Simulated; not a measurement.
## Field-gradient calculation, with input and output: BaTiO$_{3}$

System: BaTiO$_{3}$ (Pm-3m, 5 atoms in the cell).
Method: DFT PBE, scalar-relativistic, plane waves, PAW, no spin polarisation.

The structure derives from an entry of the Crystallography Open Database. Figures and captions count atoms from 1; the log counts them from 0 in places.

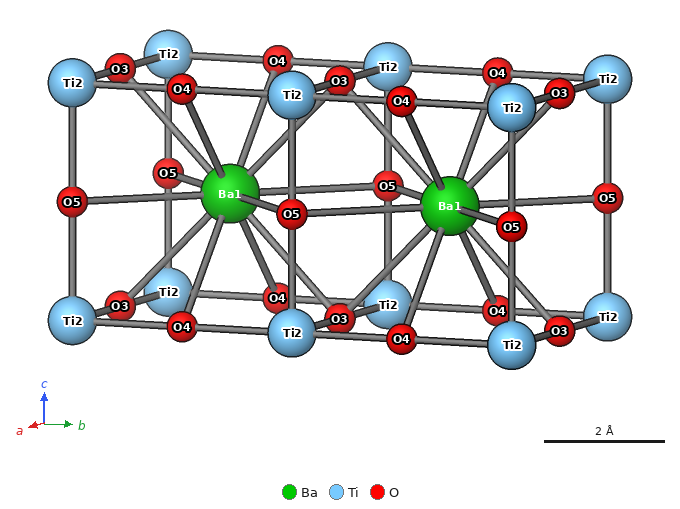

Fig. 1: The input geometry (ball-and-stick view of the cell of the calculation, repeated 1 × 2 × 1, seen slightly off an axis; atoms are numbered from 1 in the order of the input).

### Input
```yaml
crystal:
  lattice:
    - [4.0192481791, 0.0, 0.0]
    - [0.0, 4.0192481791, 0.0]
    - [0.0, 0.0, 4.0192481791]
  atoms:
    - { symbol: Ba, position: [0.5, 0.5, 0.5] }
    - { symbol: Ti, position: [0.0, 0.0, 0.0] }
    - { symbol: O, position: [0.5, 0.0, 0.0] }
    - { symbol: O, position: [0.0, 0.5, 0.0] }
    - { symbol: O, position: [0.0, 0.0, 0.5] }
basis:
  ecutwfc: 420
kpoints:
  mp_grid: { grid: [8, 8, 8] }
hamiltonian:
  xc: pbe
scf:
  occupations: { method: fixed }
output:
  forces: true
  stress: true
  eigenvalues: true
  efg: {}
checkpoint:
  read: start.run
  write: ck
  compress: false
  write_wavefunctions: false
  write_every: 100000
```

Launched with:
```bash
dft run input.yaml --threads 2 --pin off --max-ram 5120MiB --backend cpu --events-out ev --progress --plain --runs-dir out
```

### What the program printed
```
Ba: output.efg is read without spin–orbit coupling, which moves field gradients at and beside such atoms by some per cent and up to a factor of two; PAW files take it under magnetization.noncollinear and magnetization.spin_orbit
Engine: dft, x86_64-unknown-linux-gnu
Pseudopotentials: kind: paw
Pseudopotential: Ba, paw, valence charge 10, recommended cutoff 420 eV (normal), Ba.paw
Pseudopotential: Ti, paw, valence charge 12, recommended cutoff 420 eV (normal), Ti.paw
Pseudopotential: O, paw, valence charge 6, recommended cutoff 420 eV (normal), O.paw
Functional definition: PBE
  parameter kappa = 0.804
  parameter beta = 0.06672455060314922
  exchange = pbe_x(kappa = kappa, mu = beta*pi^2/3)
  correlation = pbe_c(beta = beta)
Crystal: 5 atoms, lattice volume = 64.928 Å³
Basis set: ecut = 420 eV, 1309 PW (Γ), exchange–correlation on 54×54×54 points (8 copies of the dense FFT grid, shifted against one another)
Bands: 25, of which v1, the nominal top of the filled ones, is band 20 counted from 1 (19 counted from 0)
Symmetry: 48 space group operations
Space group: Pm-3m (ITA 221), of the structure as read, at distance tolerance 4.0e-5 Å
k-points: 35 of 512
Non-local potential: Ba, projectors of the file, l = 0: 3, l = 1: 2, l = 2: 2, l = 3: 2
Non-local potential: Ti, projectors of the file, l = 0: 3, l = 1: 2, l = 2: 3, l = 3: 1
Non-local potential: O, projectors of the file, l = 0: 2, l = 1: 2, l = 2: 1
PAW form: soft (Blöchl's): semilocal exchange-correlation on the pseudo side does not see the compensation charge
PAW one-centre angular grid: Ba, 194 points (default); XC on 64 Gauss nodes
PAW one-centre angular grid: Ti, 590 points (default); XC on 64 Gauss nodes
PAW one-centre angular grid: O, 110 points (default); XC on 64 Gauss nodes
Initial density: read from a saved state, or passed on in memory by an earlier SCF of this step, an earlier step, the calling program or the single point that the run made first
Stability of the state it starts from, as read at its close in the unpolarized treatment: not read negative (Ritz values of 1 − χ₀K, real part plus size of imaginary part, from 1.0 to 5.0, by its mixing steps under the symmetry group of the SCF that read it)
Initial wavefunctions: pseudopotential atomic-orbital guess
Functional: x = pbe(κ = 0.804, μ = 0.2195149727645171), c = pbe(β = 0.06672455060314922)
iter 1 solved again at ethr=1.18e-8 eV; its pass at ethr=3.10e-3 eV (dr2=4.72e-6 eV) is discarded
SCF iter   1: F=—  HF=-10159.566444 eV  |F-HF|=—  |Δ(HF+E_count)|=         —  Δρ=2.03e-7  dr2=2.90e-11  ethr=1.18e-8  ⟨swp⟩=3.5  Hψ=6291  notcnv=0  defer=97
eigensolver tolerance schedule: the retry pair's looser diagonalisation over-reported the residual by 162874.92 of it (diagonalisation noise at 1.63 of the residual, at the tolerance the schedule requests for it); recorded, not acted on — ethr = c·dr2/N_el stays at c = 1.0e-1
preconditioner: auto → Resta (q_TF=auto, 2.517 Å⁻¹)  ε∞=5.9  [insulator: Δε(μ)=1.784 eV  Ē_g=11.764 eV  n_scr=18 (ndim 8)  ℏωp=26.1 eV  f_vac=0.000  ε∞_Penn≈5.9]
SCF iter   2: F=-10159.566444 eV  HF=-10159.566444 eV  |F-HF|=5.09e-11  |Δ(HF+E_count)|=  3.46e-10  Δρ=2.85e-7  dr2=5.43e-11  ethr=1.00e-12  ⟨swp⟩=10.1  Hψ=4889  notcnv=0
SCF 1 converged in 2 iterations: F = -10159.566444 eV  dr2 = 5.43e-11
  greatest PAW one-centre occupation: 0.999 electrons in one spin orbital (limit 2), on the Ti atom at site 1 (counted from 0), in its partial waves of l = 0
SCF converged after 2 iterations
Free energy (F): -10159.566444 eV
Harris-Foulkes:  -10159.566444 eV  (|F-HF|=5.09e-11)
Internal energy: -10159.566444 eV  (E = F + TS)
E sigma→0 (E₀):  -10159.566444 eV
Fermi energy:    10.127383 eV
--- Per-component energies (eV) ---
  E_band       = -147.417543
  E_kinetic    = 968.483912
  E_local      = -2108.763363  (includes V_loc(G=0)·N_el)
  E_nonlocal   = 203.316053
  E_hartree    = 821.862502
  E_xc         = -491.133845
  E_vxc        = -545.683927  (∫ρ·V_xc dr)
  E_paw        = -6744.222841  (= ΣΔE_a)
  E_vpaw       = -308.502579  (= ΣTr[D̂ρ^β])
  E_aug_tail   = 0.007357  (compensation charges beyond the density's cutoff)
  E_ewald      = -2809.116220
  E_smearing   = -0.000000  (= −TS)
  E_closure    = -0.000000  (closes the sum)
  Σ components = -10159.566444   (vs F -10159.566444, Δ=0.00e0)
--- Forces (eV/Å), atoms counted from 1 ---
  atom   1  Ba    -0.00000000    -0.00000000    -0.00000000
  atom   2  Ti     0.00000000    -0.00000000     0.00000000
  atom   3  O      0.00000000    -0.00000000    -0.00000000
  atom   4  O      0.00000000    -0.00000000     0.00000000
  atom   5  O     -0.00000000    -0.00000000     0.00000000
  max |Σ_I F_I| component: 8.57e-29 eV/Å
--- Stress (GPa, compression-positive) ---
        0.002144       0.000000      -0.000000
        0.000000       0.002144       0.000000
       -0.000000       0.000000       0.002144
  P = ⅓ Tr σ = 0.0021 GPa (0.021 kbar)
--- PAW observables at the nuclei: V_zz in 10²¹ V/m², potentials from the cell's mean, atoms counted from 1 ---
  atom   1  Ba V_zz =    +0.000000   η = 0.0000   by run symmetry: forbidden
            electrostatic potential = -9627.683604 V   contact ρ = none
  atom   2  Ti V_zz =    -0.000000   η = 0.0000   by run symmetry: forbidden
            electrostatic potential = -2529.796760 V   contact ρ = none
  atom   3  O  V_zz =    +2.682019   η = 0.0000   by run symmetry: allowed
            electrostatic potential = -627.850508 V   contact ρ = none
  atom   4  O  V_zz =    +2.682019   η = 0.0000   by run symmetry: allowed
            electrostatic potential = -627.850508 V   contact ρ = none
  atom   5  O  V_zz =    +2.682019   η = 0.0000   by run symmetry: allowed
            electrostatic potential = -627.850508 V   contact ρ = none
--- Band table (eV; the first three rows and the last of 35) ---
  k-point 0: bands = ["-46.4719", "-22.6852", "-22.6852", "-22.6852", "-14.5375", "-6.6870", "-6.0153", "-6.0153", "0.2728", "0.2728", "0.2728", "7.8600", "7.8600", "7.8600", "9.0384", "9.0384", "9.0384", "10.0087", "10.0087", "10.0087", "11.9117", "11.9117", "11.9117", "14.0107", "14.0107"]
  k-point 1: bands = ["-46.4718", "-22.6923", "-22.6849", "-22.6849", "-14.5212", "-6.6926", "-6.0107", "-6.0048", "0.2959", "0.2959", "0.3311", "7.6087", "7.8213", "7.8213", "8.8714", "8.8714", "8.9139", "9.6220", "9.8962", "9.8962", "11.9293", "12.2182", "12.2182", "14.0114", "14.4341"]
  k-point 2: bands = ["-46.4715", "-22.7094", "-22.6842", "-22.6842", "-14.4813", "-6.7501", "-5.9997", "-5.9270", "0.3532", "0.3532", "0.4703", "7.0124", "7.6922", "7.6922", "8.5732", "8.5732", "8.6404", "8.9367", "9.6878", "9.6878", "11.9724", "12.8397", "12.8397", "14.0130", "15.2017"]
  k-point 34: bands = ["-46.4696", "-22.7280", "-22.7280", "-22.7280", "-14.2866", "-5.7919", "-5.7919", "-5.7919", "-0.4171", "-0.4171", "-0.4171", "5.7104", "6.3653", "6.3653", "7.7851", "7.7851", "7.7851", "10.1274", "10.1274", "10.1274", "14.2584", "14.2584", "14.2584", "16.9078", "16.9078"]
```

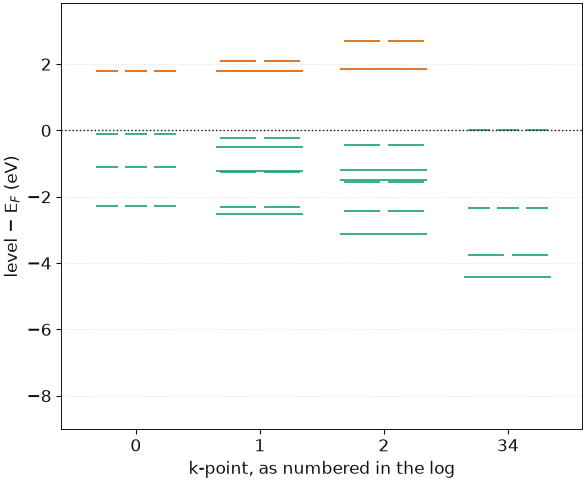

Fig. 2: Kohn–Sham levels near the Fermi level (dotted) at the few k-points that the log prints; levels within 0.02 eV of each other stand side by side. Among these points the highest filled and lowest empty levels are 1.78 eV apart, which is the gap on the mesh.

### Key numbers

| quantity | value |
| --- | --- |
| outcome | converged |
| space group (tolerance 0.01 Å) | Pm-3m (221) |
| electrons treated | 40 |
| free energy | −10159.5664 eV |
| Fermi energy | 10.127 eV |
| gap on the k-point mesh | 1.78 eV |
| pressure | 0.00 GPa |
| field gradient V_zz (10²¹ V/m²) | Ba 0.0000, Ti 0.0000, O 2.68, O 2.68, O 2.68 |
| largest force (length of the vector) | under 0.001 eV/Å |
| hardware | 2 threads of Intel Xeon @ 2.50GHz (Skylake/Cascade Lake), 189 GiB of memory available, shared host |
| wall time | 5 s (CPU time 7.8 s) |
| peak memory | 0.47 GiB |

### Notes

The program warns: the field gradients leave out spin–orbit coupling.
